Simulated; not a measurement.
**CsH: single-point calculation**

System: CsH (2 atoms in the cell).
Method: DFT LDA, scalar-relativistic, plane waves, PAW, no spin polarisation.

The structure derives from an entry of the Crystallography Open Database. It belongs to a series of runs on one base structure; here: atom 1 (Cs) moved by (-0.225, -0.225) A along x and z. Figures and captions count atoms from 1; the log counts them from 0 in places.

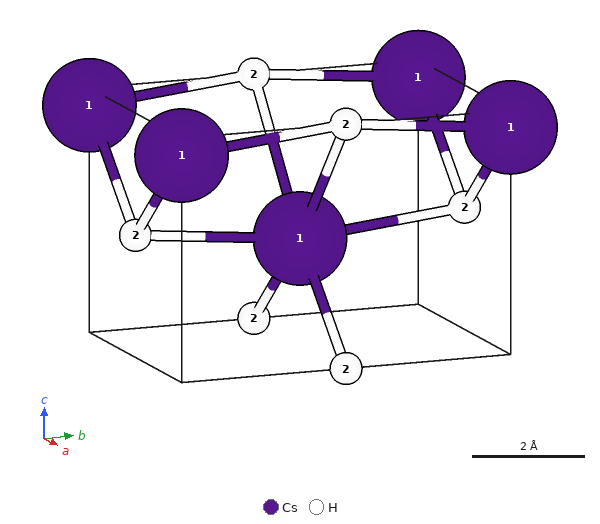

Figure 1. The input geometry (ball-and-stick view of the cell 2 times as large as that of the calculation, set on its symmetry axes, seen slightly off an axis; atoms are numbered from 1 in the order of the input). An atom can appear more than once, as a periodic image. Near neighbours in the periodic cell (some may lie outside the picture): Cs has 6 H at 2.97 to 3.42 Å; H has 6 Cs at 2.97 to 3.42 Å.

Input file:
```yaml
crystal:
  lattice:
    - [0.0, 3.188, 3.188]
    - [3.188, 0.0, 3.188]
    - [3.188, 3.188, 0.0]
  atoms:
    - { symbol: Cs, position: [0.0, -0.0705771644, 0.0] }
    - { symbol: H, position: [0.5, 0.5, 0.5] }
basis:
  ecutwfc: 420
kpoints:
  mp_grid: { grid: [8, 8, 8] }
hamiltonian:
  xc: lda
scf:
  occupations: { method: gaussian, width: 0.05 }
output:
  forces: true
  stress: true
  eigenvalues: true
```

Hardware: 1 thread of Arm Neoverse V1, 24 GiB of memory available, shared host.

Launched with:
```bash
dft run input.yaml --threads 1 --pin off --max-ram 2560MiB --backend cpu --events-out ev --progress --plain --runs-dir out
```

Log:
```
Engine: dft, aarch64-unknown-linux-gnu
Pseudopotentials: kind: paw
Pseudopotential: Cs, paw, valence charge 9, recommended cutoff 420 eV (normal), Cs.paw
Pseudopotential: H, paw, valence charge 1, recommended cutoff 420 eV (normal), H.paw
Functional definition: SPW92
  exchange = slater_x
  correlation = pw_c
Crystal: 2 atoms, lattice volume = 64.801 Å³
Basis set: ecut = 420 eV, 1243 PW (Γ)
Bands: 9, of which v1, the nominal top of the filled ones, is band 5 counted from 1 (4 counted from 0)
Symmetry: 4 space group operations
Space group: Imm2 (ITA 44), of the structure as read, at distance tolerance 4.0e-5 Å
k-points: 95 of 512 (time reversal used)
Non-local potential: Cs, projectors of the file, l = 0: 3, l = 1: 2, l = 2: 2, l = 3: 2
Non-local potential: H, projectors of the file, l = 0: 2, l = 1: 1
PAW form: soft (Blöchl's): semilocal exchange-correlation on the pseudo side does not see the compensation charge
PAW frozen core: Cs, regenerated for the run's functional, and the local potential with it (the file was generated under x = pbe(κ = 0.804, μ = 0.2195149727645171), c = pbe(β = 0.06672455060314922))
PAW one-centre angular grid: Cs, 194 points (default); XC on 64 Gauss nodes
PAW one-centre angular grid: H, 110 points (default); XC on 64 Gauss nodes
Initial density: superposition of atomic densities (neutral atoms: chi_scale 0, normalization atom), corrected by the library's trained network
Initial wavefunctions: pseudopotential atomic-orbital guess
Functional: x = slater, c = lda
SCF iter   1: F=—  HF=-5520.883000 eV  |F-HF|=—  |Δ(HF+E_count)|=         —  Δρ=7.83e-3  dr2=4.37e-2  ethr=1.77e-3  ⟨swp⟩=6.3  Hψ=7229  notcnv=0
preconditioner: auto → none  [insulator: Δε(μ)=1.743 eV  Ē_g=11.204 eV  σ=0.050 eV  W_gap=1.00  n_scr=14 (ndim 8)  ℏωp=13.0 eV  f_vac=0.019  D(μ)=0.00/eV (n_scr^D=0)  ε∞_Penn≈2.4]
SCF iter   2: F=—  HF=-5520.867702 eV  |F-HF|=—  |Δ(HF+E_count)|=   1.53e-2  Δρ=1.46e-3  dr2=1.09e-3  ethr=4.37e-4  ⟨swp⟩=2.0  Hψ=1998  notcnv=0
SCF iter   3: F=—  HF=-5520.867493 eV  |F-HF|=—  |Δ(HF+E_count)|=   2.09e-4  Δρ=4.89e-4  dr2=1.05e-4  ethr=1.09e-5  ⟨swp⟩=1.6  Hψ=912  notcnv=0
SCF iter   4: F=—  HF=-5520.867471 eV  |F-HF|=—  |Δ(HF+E_count)|=   2.22e-5  Δρ=5.26e-5  dr2=8.85e-7  ethr=1.05e-6  ⟨swp⟩=1.1  Hψ=874  notcnv=0
SCF iter   5: F=—  HF=-5520.867471 eV  |F-HF|=—  |Δ(HF+E_count)|=   7.62e-8  Δρ=5.37e-6  dr2=1.21e-8  ethr=8.85e-9  ⟨swp⟩=2.3  Hψ=1330  notcnv=0
SCF iter   6: F=-5520.867471 eV  HF=-5520.867471 eV  |F-HF|=4.05e-10  |Δ(HF+E_count)|=   1.90e-9  Δρ=1.09e-6  dr2=7.95e-10  ethr=1.21e-10  ⟨swp⟩=3.0  Hψ=3131  notcnv=0
SCF 1 converged in 6 iterations: F = -5520.867471 eV  dr2 = 7.95e-10
  greatest PAW one-centre occupation: 0.929 electrons in one spin orbital (limit 2), on the Cs atom at site 0 (counted from 0), in its partial waves of l = 0
SCF converged after 6 iterations
Free energy (F): -5520.867471 eV
Harris-Foulkes:  -5520.867471 eV  (|F-HF|=4.05e-10)
Internal energy: -5520.867471 eV  (E = F + TS)
E sigma→0 (E₀):  -5520.867471 eV
Fermi energy:    4.069310 eV
--- Per-component energies (eV) ---
  E_band       = -62.673739
  E_kinetic    = 154.808937
  E_local      = -267.859826  (includes V_loc(G=0)·N_el)
  E_nonlocal   = 33.780126
  E_hartree    = 88.983474
  E_xc         = -181.305676
  E_vxc        = -137.704291  (∫ρ·V_xc dr)
  E_paw        = -4903.279978  (= ΣΔE_a)
  E_vpaw       = -23.664690  (= ΣTr[D̂ρ^β])
  E_aug_tail   = -0.001028  (compensation charges beyond the density's cutoff)
  E_ewald      = -446.264057
  E_core_change = 0.270556  (= ΣΔE_core)
  E_smearing   = -0.000000  (= −TS)
  E_closure    = -0.000000  (closes the sum)
  Σ components = -5520.867471   (vs F -5520.867471, Δ=0.00e0)
--- Forces (eV/Å), atoms counted from 1 ---
  atom   1  Cs     0.10903374     0.00000000     0.10903374
  atom   2  H     -0.10903160     0.00000000    -0.10903160
  max |Σ_I F_I| component: 2.14e-6 eV/Å
--- Stress (GPa, compression-positive) ---
       -0.881783       0.000000      -0.091309
        0.000000      -1.357961       0.000000
       -0.091309       0.000000      -0.881783
  P = ⅓ Tr σ = -1.0405 GPa (-10.405 kbar)
--- Band table (eV; the first three rows and the last of 95) ---
  k-point 0: bands = ["-18.3998", "-4.7926", "-4.7843", "-4.7733", "1.2413", "8.0510", "8.0866", "8.1101", "8.6564"]
  k-point 1: bands = ["-18.3883", "-4.9271", "-4.8061", "-4.7951", "1.4959", "7.4794", "8.1286", "8.2066", "8.5557"]
  k-point 2: bands = ["-18.3604", "-5.2537", "-4.8398", "-4.8302", "2.1045", "6.3879", "8.0116", "8.1460", "8.8650"]
  k-point 94: bands = ["-18.2954", "-5.5301", "-5.0791", "-5.0568", "1.9138", "5.9555", "8.3927", "10.1259", "10.9690"]
```

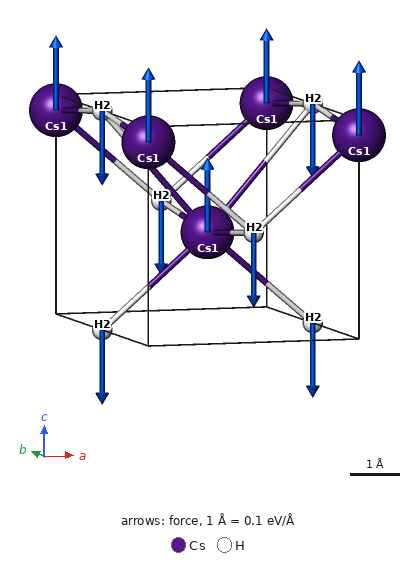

Figure 2. Forces on the atoms as blue arrows (ball-and-stick view of the cell 2 times as large as that of the calculation, set on its symmetry axes, seen slightly off an axis; atoms are numbered from 1 in the order of the input). The largest act on Cs1 (0.15 eV/Å); H2 (0.15 eV/Å). The geometry is not a stationary point of this energy.

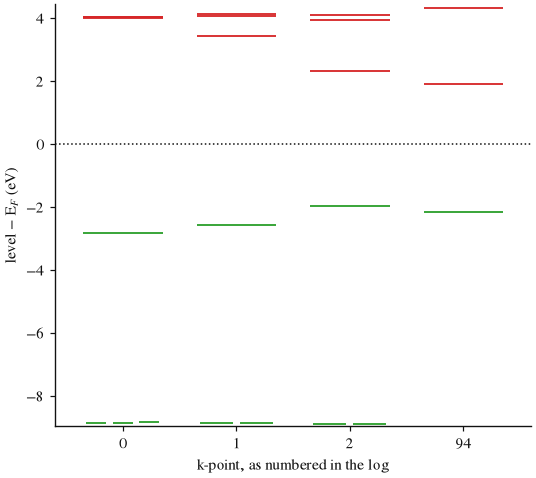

Figure 3. Kohn–Sham levels near the Fermi level (dotted) at the few k-points that the log prints; levels within 0.02 eV of each other stand side by side. Among these points the highest filled and lowest empty levels are 3.85 eV apart; the gap on the full mesh, 1.96 eV, has an edge at a point that isn't printed.

Results in brief:

```json
{"quantity": "outcome", "value": "converged"}
{"quantity": "space group (tolerance 0.01 Å)", "value": "Imm2 (44)"}
{"quantity": "electrons treated", "value": "10"}
{"quantity": "free energy", "value": "−5520.8675 eV"}
{"quantity": "Fermi energy", "value": "4.069 eV"}
{"quantity": "gap on the k-point mesh", "value": "1.96 eV"}
{"quantity": "pressure", "value": "−1.04 GPa"}
{"quantity": "largest force (length of the vector)", "value": "0.154 eV/Å"}
{"quantity": "wall time", "value": "5.2 s"}
{"quantity": "peak memory", "value": "0.34 GiB"}
```
